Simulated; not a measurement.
# SiP2H (quartet): one geometry, many settings at a displaced geometry (v1)

Aim: run SiP2H (quartet) at one geometry under a spread of methods and options, and see what each costs and gives.

Method: the settings change from run to run; program: unnamed code, Gaussian basis.

25 further runs of the same task are left out: 11 that didn't finish, 14 set aside as unsound or not needed.

### Step 1. The geometry

The geometry is a PBE0/def2-TZVP stationary point (not a proven minimum) with its atoms shifted at random (size 0.040 Å).

4 atoms, charge 0, spin multiplicity 4.

Atoms are counted from 1 here; the program's logs count them from 0.

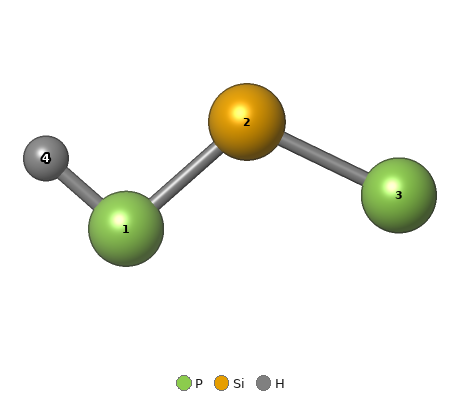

The structure; phosphorus green, silicon amber, hydrogen grey; atoms are numbered from 1 in the order of the file.

### Step 2. CCSD on ROHF/def2-mTZVP

in.yaml reads:

```yaml
crystal:
  periodic: [false, false, false]
  atoms:
    - {symbol: P, position_ang: [-0.015162, -0.449124, 1.734069]}
    - {symbol: Si, position_ang: [-0.015995, 0.816234, 0.039822]}
    - {symbol: P, position_ang: [0.031969, -0.309071, -1.858032]}
    - {symbol: H, position_ang: [-0.070808, 0.555377, 2.699727]}
basis:
  gaussian: {orbitals: def2-mTZVP}
magnetization: {spin_polarized: false, initial_magnetization: 3}
correlation: {method: ccsd, electrons: outside_noble_gas}
accuracy: high
```

On the command line:

```sh
> dft run in.yaml --threads 1 --pin off --events-out ev --progress --plain --max-ram 2393MiB
```

What it wrote, cut to the lines that bear on the results:

```text
Functional definition: HF
  name "HF"
  cite "Fock, Z. Phys. 61, 126 (1930) doi:10.1007/BF01340294"
  parent pbe
[...]
1223 factors; integrals over basis functions are off by at most 4.0e-9 eV
[...]
mean field -26419.54306959 eV, -970.9002999980 hartree, gradient 4.1e-8 eV, S^2 3.750000; 10 other end points of the search recorded, 0 dependent functions left out
[...]
determinant -26419.54306959 eV, -970.9002999980 hartree, with singles and doubles -26427.67914914 eV, -971.1992954067 hartree
determinant -26419.03212113 eV, -970.8815229885 hartree, with singles and doubles -26426.75570021 eV, -971.1653592843 hartree
determinant -26417.21936544 eV, -970.8149054456 hartree, with singles and doubles -26425.73897910 eV, -971.1279954726 hartree
determinant -26417.12346208 eV, -970.8113810621 hartree, with singles and doubles -26425.38922022 eV, -971.1151420711 hartree
determinant -26416.79431305 eV, -970.7992850584 hartree, with singles and doubles -26424.69685715 eV, -971.0896981974 hartree
15 core orbitals not correlated: weight in the atoms' cores, before any rotation towards them, 1.000 or more for the frozen orbitals, at most 0.000 for the correlated occupied ones
reference -26419.54306959 eV, -970.9002999980 hartree; 9, 6 occupied and 45, 48 virtual orbitals, 1223 factors
second order -6.85492189 eV of doubles, -0.11508781 eV of singles
cycle   1  -8.13797496 eV  change   -1.9e-3 eV  update   7.0e-3
[...]
cycle  32  -8.15017777 eV  change  -4.1e-10 eV  update   1.5e-9
Total energy: -26427.69324736 eV, -971.1998135066 hartree
```

Wall time 24 s (1 thread of Arm Neoverse V2, shared host); peak memory 0.34 GiB.

From the report: correlation -8.1502 eV; T1 0.047; largest double amplitude 0.14.

### Step 3. CCSD(T) on UHF/STO-3G

Changes to in.yaml since step 2:

```diff
@@ -8,5 +8,5 @@
 basis:
-  gaussian: {orbitals: def2-mTZVP}
-magnetization: {spin_polarized: false, initial_magnetization: 3}
-correlation: {method: ccsd, electrons: outside_noble_gas}
-accuracy: high
+  gaussian: {orbitals: STO-3G}
+magnetization: {spin_polarized: true, initial_magnetization: 3}
+correlation: {method: ccsd_t, electrons: outside_noble_gas, diis_vectors: 2}
+scf: {omitted_lower_state_checks: [cluster_reference]}
```

Same command.

What it wrote, cut to the lines that bear on the results:

```text
Functional definition: HF
  name "HF"
  cite "Fock, Z. Phys. 61, 126 (1930) doi:10.1007/BF01340294"
  parent pbe
[...]
299 factors; integrals over basis functions are off by at most 1.3e-5 eV
[...]
mean field -26120.33382001 eV, -959.9045628871 hartree, gradient 2.3e-6 eV, S^2 4.315707; 10 other end points of the search recorded, 0 dependent functions left out
15 core orbitals not correlated: weight in the atoms' cores, before any rotation towards them, 1.000 or more for the frozen orbitals, at most 0.000 for the correlated occupied ones
reference -26120.33382001 eV, -959.9045628871 hartree; 9, 6 occupied and 4, 7 virtual orbitals, 299 factors
second order -1.51407957 eV of doubles, -0.00000000 eV of singles
cycle   1  -1.91405295 eV  change   -4.0e-1 eV  update   9.2e-2
[...]
cycle  30  -2.79394162 eV  change   -6.4e-6 eV  update   9.0e-6
perturbative correction -0.08275768 eV, -0.0030412886 hartree
Total energy: -26123.21051930 eV, -960.0102796364 hartree
Checks for a lower state left out: cluster_reference
```

It took 0.75 s on 1 thread of Arm Neoverse V2, shared host.

From the report: ⟨S²⟩ of the determinant 4.316 (pure quartet: 3.75); correlation -2.8767 eV; T1 0.091; largest double amplitude 0.27. The determinant is far from a pure spin state, so its energy mixes those of several spin states (harmless only where they are near-degenerate, as at dissociation).

### Step 4. MP2 on ROHF/cc-pVDZ

in.yaml reads:

```yaml
crystal:
  periodic: [false, false, false]
  atoms:
    - {symbol: P, position_ang: [-0.015162, -0.449124, 1.734069]}
    - {symbol: Si, position_ang: [-0.015995, 0.816234, 0.039822]}
    - {symbol: P, position_ang: [0.031969, -0.309071, -1.858032]}
    - {symbol: H, position_ang: [-0.070808, 0.555377, 2.699727]}
basis:
  gaussian: {orbitals: cc-pVDZ}
magnetization: {spin_polarized: false, initial_magnetization: 3}
correlation: {method: mp2, electrons: outside_noble_gas}
scf: {lower_state_search: light}
output: {forces: true}
```

Launched as before.

What it wrote, cut to the lines that bear on the results:

```text
Functional definition: HF
  name "HF"
  cite "Fock, Z. Phys. 61, 126 (1930) doi:10.1007/BF01340294"
  parent pbe
[...]
615 factors; integrals over basis functions are off by at most 1.2e-3 eV
[...]
mean field -26419.67135986 eV, -970.9050145782 hartree, gradient 5.4e-6 eV, S^2 3.750000; 6 other end points of the search recorded, 0 dependent functions left out
[...]
15 core orbitals not correlated: weight in the atoms' cores, before any rotation towards them, 1.000 or more for the frozen orbitals, at most 0.000 for the correlated occupied ones
reference -26419.67135986 eV, -970.9050145782 hartree; 9, 6 occupied and 35, 38 virtual orbitals, 615 factors
second order -7.42311148 eV of doubles, -0.12175459 eV of singles
[...]
Total energy: -26427.21622592 eV, -971.1822832920 hartree
Atom 0 at    -0.015162    -0.449124     1.734069 Å, force     0.030505    -0.737984    -0.501626 eV/Å
Atom 1 at    -0.015995     0.816234     0.039822 Å, force    -0.032123     0.698446     0.919429 eV/Å
Atom 2 at     0.031969    -0.309071    -1.858032 Å, force     0.028133    -0.589229    -0.921609 eV/Å
Atom 3 at    -0.070808     0.555377     2.699727 Å, force    -0.026515     0.628768     0.503805 eV/Å
Dipole moment:    -0.007227     0.222317    -0.057172 e Å
```

It took 4.6 s on 1 thread of Arm Neoverse V2, shared host.

### Step 5. The runs in one table

```
                  level         correlated  functions  energy (eV)    time
CCSD on ROHF/def2-mTZVP  outside noble gas         69  -26427.6932    24 s
  CCSD(T) on UHF/STO-3G  outside noble gas         28  -26123.2105  0.75 s
    MP2 on ROHF/cc-pVDZ  outside noble gas         59  -26427.2162   4.6 s
```

### Step 6. What came out

| quantity | value |
| --- | --- |
| runs | 3 |
| quickest | CCSD(T) on UHF/STO-3G, 0.75 s |
| slowest | CCSD on ROHF/def2-mTZVP, 24 s |

**Reading.** Total energies in different bases, with other cores or another treatment of relativity can't be set against each other. CCSD on ROHF/def2-mTZVP took 31 times as long as CCSD(T) on UHF/STO-3G; the jobs differ in more than the method.
